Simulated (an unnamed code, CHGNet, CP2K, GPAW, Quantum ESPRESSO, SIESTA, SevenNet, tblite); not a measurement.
## tblite runs on Priceite (P2_1/c), Ca2B5H7O13 (108 atoms)

Wanted: tblite inputs and outputs for Priceite (P2_1/c), Ca2B5H7O13 (108 atoms), checked against a plane-wave reference.

Calculated with tblite 0.8.0; the method is named at each step.

## (1) Set-up

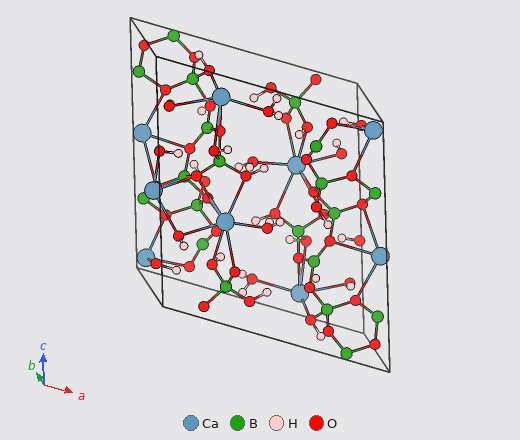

The cell as given, slightly off an axis (calcium blue, boron green, hydrogen pink, oxygen red). Bonds to atoms that aren't drawn are left out. Some periodic images of atoms are drawn too.

The cell holds 108 atoms: 8 Ca, 20 B, 28 H and 52 O. Cell: a = 11.580 Å, b = 6.984 Å, c = 12.352 Å, α = 90.0°, β = 110.6°, γ = 90.0°. It derives from Ca2B5H7O13 (P2_1/c), repeated 1×1×1. Ca2B5H7O13, space group P2_1/c, structure from the Crystallography Open Database, 1 x 1 x 1 conventional cells; every coordinate displaced by a Gaussian of 0.02 Å; bonds to H set to neutron lengths (C-H 1.089, N-H 1.015, O-H 0.983, B-H 1.19 Å) where the listed ones are shorter. Then every atom was moved at random, 0.05 Å r.m.s. a Cartesian component (hydrogen 0.6 of that).

The yardstick, on the same geometry:

```
method                                           : Kohn-Sham DFT, PBE, PAW, plane waves (unnamed code); cutoff 420 eV, Γ point, fermi-dirac smearing of 0.05 eV; PAW set soft_2
r.m.s. force component                           : 2.037 eV/Å
longest force                                    : 12.11 eV/Å
pressure                                         : 3.985 GPa
gap (highest filled to lowest empty level) : 4.708 eV
SCF cycles                                       : 9
time                                             : 15 s on 4 threads of Arm Neoverse V1, shared host
CPU time                                         : 54 s
```

## (2) GFN1-xTB

Method: GFN1-xTB tight binding, diagonalisation.

run.py

```python
import numpy as np
from ase.io import read
from tblite.ase import TBLite

atoms = read("structure.xyz")
atoms.calc = TBLite(method="GFN1-xTB", electronic_temperature=580, accuracy=1.0, max_iterations=250, mixer_damping=0.4, verbosity=1)
energy = atoms.get_potential_energy()
forces = atoms.get_forces()
print(f"energy {energy:.6f} eV")
print("forces (eV/A)")
for i, (a, f) in enumerate(zip(atoms, forces)):
    print(f"{i:4d} {a.symbol:2s} {f[0]:10.5f} {f[1]:10.5f} {f[2]:10.5f}")
stress = -atoms.get_stress(voigt=False) * 160.21766
print("stress (GPa, compression positive)")
for row in stress:
    print(" ".join(f"{x:10.4f}" for x in row))
print("charges (e)")
print(np.array2string(atoms.get_charges(), precision=4, suppress_small=True, max_line_width=110, threshold=100000))
```

structure.xyz

```xyz
108
Lattice="11.58000 0.00000 0.00000 0.00000 6.98440 0.00000 -4.34050 0.00000 11.56425" Properties=species:S:1:pos:R:3 pbc="T T T"
Ca -2.36439 5.30717 6.70137
Ca 7.40327 1.85059 10.66420
Ca 9.72831 1.72759 4.92290
Ca -0.23062 5.11831 0.97880
Ca 1.98674 1.73039 4.42957
Ca 7.46489 5.08653 1.40853
Ca 5.29685 5.26093 7.29427
Ca -0.19859 1.82286 10.17226
B 1.33349 5.29578 4.08253
B 8.11348 1.72913 1.71336
B 5.83304 1.76147 7.50890
B -0.89633 5.26736 9.92525
B -1.30683 5.09722 3.71559
B 10.55534 1.66906 2.08145
B 8.50352 1.86218 7.75475
B -3.47392 5.42101 9.49517
B -0.11067 3.77758 5.56934
B 9.32264 0.22175 0.25349
B 7.29690 3.24977 5.98288
B -2.08708 6.76593 11.35181
B 0.79063 1.94397 7.13503
B 4.28233 5.49407 10.14717
B 6.37029 4.99936 4.29704
B 3.00305 1.53999 1.46669
B 0.32108 4.34954 8.02351
B 4.77233 0.93193 9.33871
B 6.96213 2.63521 3.59336
B 2.43771 6.11400 2.17292
H 2.87254 1.54865 7.48658
H 2.18275 5.03023 9.90131
H 4.34463 5.46061 4.11155
H 5.08753 1.89005 1.68029
H 0.49044 0.03625 8.17546
H 4.46772 3.49499 9.12905
H 6.62372 6.96994 3.38243
H 2.77929 3.46706 2.37229
H 0.83359 6.42970 5.70996
H 8.58540 2.99673 0.12281
H 6.46110 0.47913 5.94541
H -1.34463 3.94730 11.38373
H 8.76195 5.99059 4.35926
H 0.71298 2.54889 1.34700
H -1.49723 0.94611 7.15168
H 6.55816 4.42343 10.11629
H 9.34847 3.71822 2.71239
H 0.07234 0.27805 3.04891
H -2.07334 3.24432 8.86677
H 7.19564 6.76334 8.55084
H 4.53317 1.76475 5.15338
H 4.84158 5.27071 0.63592
H 2.63982 5.24193 6.43042
H 2.40104 1.76307 10.86727
H 4.47676 3.42403 4.65207
H 4.93121 6.79331 1.16718
H 2.72539 3.62127 6.90895
H 2.34238 0.20171 10.42286
[... 48 atom lines left out ...]
O 0.65025 3.15283 8.29700
O 4.39991 6.55884 9.07678
O 6.53781 3.93585 3.26794
O 2.90297 0.47997 2.49291
```

Started as:

```bash
> OMP_NUM_THREADS=1 python run.py > output.txt
```

Log:

```text
------------------------------------------------------------
  cycle        total energy    energy error   density error
------------------------------------------------------------
      1     -276.9304899324  -2.7797301E+02   9.0897694E-01
      2     -281.0970530764  -4.1665631E+00   8.2858151E-01
      3     -289.2778918744  -8.1808388E+00   4.2214688E-01
      4     -295.2810400632  -6.0031482E+00   1.1551114E-01
      5     -295.0010834415   2.7995662E-01   1.0836435E-01
      6     -295.4494830451  -4.4839960E-01   1.0558149E-02
      7     -295.4528912371  -3.4081920E-03   3.5608983E-03
      8     -295.4534192008  -5.2796369E-04   1.5736083E-03
      9     -295.4535289684  -1.0976759E-04   5.6807734E-04
     10     -295.4535290198  -5.1448808E-08   5.0194494E-04
     11     -295.4535376242  -8.6043609E-06   1.6683551E-04
     12     -295.4535390039  -1.3797467E-06   1.6189418E-05
     13     -295.4535390075  -3.5599896E-09   5.5288272E-06
------------------------------------------------------------
energy -8039.700302 eV
forces (eV/A)
   0 Ca   -0.26235    0.09780   -0.16337
   1 Ca    0.02353   -0.21368    0.13534
   2 Ca    0.01511   -0.41548   -0.16386
   3 Ca    0.00750    0.32937   -0.29236
   4 Ca    0.42298    0.26251   -0.67863
   5 Ca   -0.41263    0.59499    0.32668
   6 Ca   -0.37222   -0.00379   -0.05556
   7 Ca    0.44155    0.07874   -0.39810
   8 B     1.55492   -1.96004   -0.35831
   9 B    -1.25683   -0.23849   -0.67008
  10 B     1.60295    0.62963   -1.40398
  11 B     2.23239   -0.89278   -1.39409
  12 B     2.88087    0.71792    1.53692
  13 B     4.30190   -1.85477   -2.19624
  14 B    -2.25732    0.95888    0.52419
  15 B     1.34799   -0.66260    1.58334
  16 B     3.37535   -0.20497    0.45397
  17 B     1.82285    0.86502   -0.36381
  18 B    -2.79252    1.32545    0.06808
  19 B    -1.27065   -0.69771    0.38076
  20 B     0.90611   -0.30695    3.18444
  21 B     0.01002    0.15848   -0.66600
  22 B     2.72553    0.39182    0.13977
  23 B    -0.43485   -0.28555    0.70219
[...]
100 O    -0.72741    0.87377   -2.07116
 101 O     0.29490   -0.15301    0.09141
 102 O    -1.63328    0.75918   -0.56733
 103 O    -0.84084    0.11318   -1.58147
 104 O     1.69950   -6.14337    0.08480
 105 O    -0.49835    0.64348   -0.08132
 106 O    -0.08883   -0.36880   -0.97227
 107 O    -0.32129   -2.08047    0.74909
stress (GPa, compression positive)
    0.0475    -2.5928     1.5087
   -2.5928    -1.1957    -0.5335
    1.5087    -0.5335     2.5008
charges (e)
[ 0.2332  0.2125  0.2579  0.2327  0.1475  0.1571  0.1539  0.1598  0.6222  0.6398  0.6322  0.6403  0.6476
  0.6436  0.6371  0.6363  0.6452  0.654   0.6557  0.6519  0.6456  0.6303  0.6289  0.6374  0.6195  0.6251
  0.6238  0.6166  0.3543  0.3485  0.3542  0.3562  0.3687  0.3585  0.3527  0.3693  0.3505  0.344   0.3449
  0.3523  0.4042  0.399   0.4017  0.3988  0.3906  0.3868  0.391   0.3982  0.368   0.3654  0.3724  0.3692
  0.38    0.3796  0.3634  0.3795 -0.546  -0.5452 -0.5316 -0.5442 -0.5394 -0.4849 -0.5331 -0.5585 -0.4966
 -0.5127 -0.5082 -0.5025 -0.483  -0.4536 -0.4778 -0.4509 -0.4644 -0.4404 -0.4898 -0.4677 -0.4689 -0.458
 -0.4516 -0.4807 -0.4168 -0.4397 -0.4373 -0.4236 -0.4142 -0.4542 -0.4176 -0.4385 -0.4626 -0.4396 -0.4155
 -0.422  -0.3894 -0.3932 -0.4283 -0.4101 -0.5402 -0.5148 -0.5584 -0.531  -0.5156 -0.5204 -0.4977 -0.522
 -0.4542 -0.4517 -0.4318 -0.4597]
```

Banners, paths, timers and routine set-up lines are dropped from the logs unmarked, and long logs keep their key lines alone; longer cuts are marked.

Compared with the plane-wave run:

```
r.m.s. force component                  : 1.842 eV/Å
r.m.s. difference of force components   : 432.1 meV/Å
longest difference of force vectors     : 1394 meV/Å
force difference over r.m.s. force      : 21.21 %
slope of forces against the reference's : 0.8864
correlation of force components         : 0.9802
pressure                                : 0.4509 GPa
pressure difference                     : -3.534 GPa
```

Length of the force difference by element (eV/Å):

| element | atoms | mean | most |
| --- | --- | --- | --- |
| B | 20 | 0.79 | 1.4 |
| Ca | 8 | 0.58 | 1.0 |
| H | 28 | 0.64 | 1.3 |
| O | 52 | 0.70 | 1.2 |

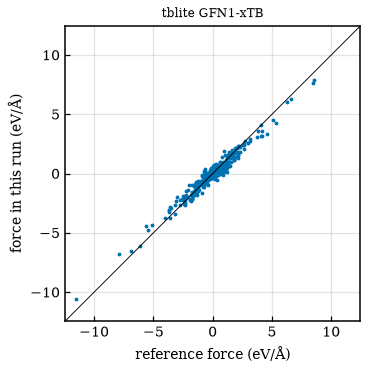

Force components against those of the reference; the line marks equality.

Local excerpt of 9 atoms (numbers count through the whole input) about O58, which bears the longest force; x, y, z are measured from there.

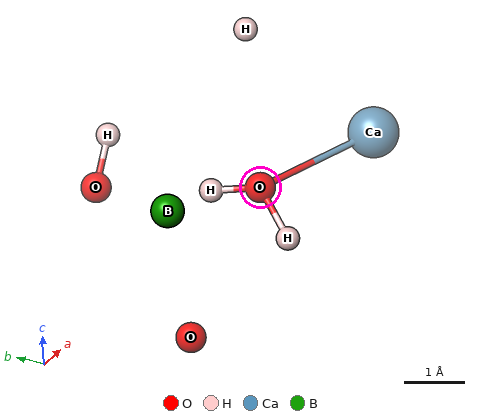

The atoms of the table, within 3.0 Å (arrows a, b, c point along x, y, z); some may hide others; the central atom is ringed.

| atom | x | y | z | distance (Å) | bonds | Mulliken charge (e) | Fx | Fy | Fz (eV/Å) |
| --- | --- | --- | --- | --- | --- | --- | --- | --- | --- |
| O58 | 0.00 | 0.00 | 0.00 | 0.00 | 3 | -0.55 | 3.56 | -10.54 | -0.30 |
| H54 | -0.33 | 0.78 | -0.07 | 0.85 | 1 | 0.38 | -3.71 | 7.61 | -1.07 |
| H50 | -0.42 | -0.75 | -0.60 | 1.05 | 1 | 0.37 | 0.73 | 2.41 | 1.34 |
| Ca6 | 2.20 | -0.93 | 0.17 | 2.40 | 8 | 0.16 | -0.41 | 0.59 | 0.33 |
| H35 | 1.36 | 0.95 | 2.15 | 2.72 | 1 | 0.35 | 0.46 | -0.37 | 0.27 |
| O72 | -1.76 | 0.46 | -2.11 | 2.79 | 3 | -0.45 | -0.73 | 0.69 | -0.24 |
| O104 | -0.86 | 2.73 | -0.19 | 2.86 | 3 | -0.52 | -0.84 | 0.11 | -1.58 |
| H32 | -0.17 | 2.86 | 0.45 | 2.90 | 1 | 0.36 | 0.48 | 0.11 | 0.84 |
| B28 | -2.82 | 0.10 | 0.94 | 2.98 | 3 | 0.62 | 3.09 | 1.36 | 4.48 |

Atoms are counted from 1 here, from 0 in the log.

Forces lie 21 % from the reference's.

## (3) What came out

| Item | Value |
| --- | --- |
| force difference from the reference | tblite GFN1-xTB, 21 % |

What this shows: Tight binding differs by 21 % (tblite GFN1-xTB); it is another model, with fitted parameters of its own, and the xTB methods hold dispersion. Its pressure misses by -3.5 GPa. Periodic xTB results under one method name differ between programs and library versions. The reference's stress is far from hydrostatic: its diagonal is 4.2, 1.9, 5.8 GPa, compression counted positive. The published positions, changed by the recipe (random displacements or longer bonds to H), lie far from the minimum at this level of theory. The reference's pressure of 4.0 GPa belongs to a cell and atoms that aren't relaxed at this level. The electronic-structure runs sample only Γ, in a cell whose shortest periodic width is 7 Å.

[Also dropped from logs without a mark: logging warnings of Python, and SIESTA's first energy breakdown and zero terms.]

[Logs are printed without paths, hosts, clocks, repeated set-up lines and the standing remarks that a program may print on its own settings, such as how far it seeks lower states.]

[Hosts, paths, dates, database ids (printed as entryN), source tags and the programs' standing remarks are cut or masked in the printed files.]

[This study's Quantum ESPRESSO runs used version 7.5.]
